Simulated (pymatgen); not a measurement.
# CrPO₄ seen with X-rays and with neutrons

CrPO₄ (space group Cmcm, No. 63); a = 5.165 Å, b = 7.781 Å and c = 6.143 Å (computed by DFT). The two patterns below are simulations from the same structure, for Mo Kα radiation (0.7107 Å) and neutrons of 1.909 Å (without magnetic scattering). The axis d doesn’t depend on the wavelength, so lines of the same planes stand at the same place.

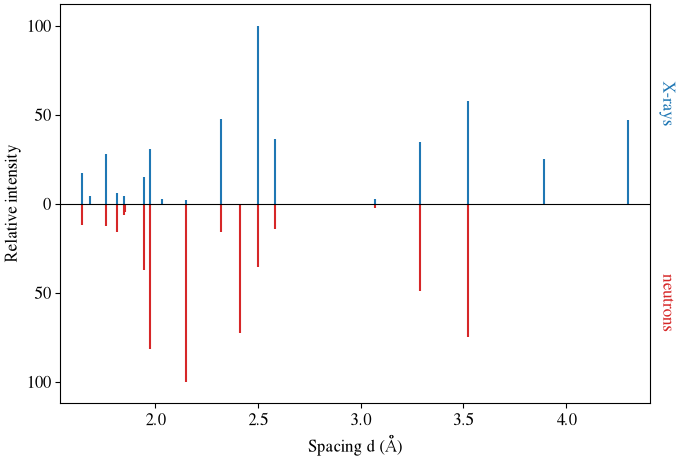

In the range that both cover, (112) (d = 2.500 Å) is the strongest line with X-rays and (220) (d = 2.151 Å) with neutrons. (220) goes from 2 % with X-rays to 100 % with neutrons. (112) goes from 100 % with X-rays to 36 % with neutrons. X-rays scatter from electrons, so Cr with 24 of them outweighs O with 8, and the atoms' scattering falls off towards small d. Neutrons scatter from nuclei, without such a fall-off, and with scattering lengths that have nothing to do with the number of electrons: 3.6 fm for Cr, 5.1 fm for P and 5.8 fm for O. The X-ray pattern was computed with the atoms at rest, the neutron pattern with B factors of 1.4 to 1.8 Å². Both patterns are scaled to their strongest line in the range shown; lines under about 0.5 % are missing. The structure is taken as given: this run doesn't tell whether it is the form that the compound takes at room conditions.

What the underlying runs cost (pymatgen, CrPO4), all on 1 thread of Arm Neoverse V2, shared host:

| run | wall time |
| --- | --- |
| X-ray powder pattern | 1.2 s |
| neutron powder pattern | 1.2 s |
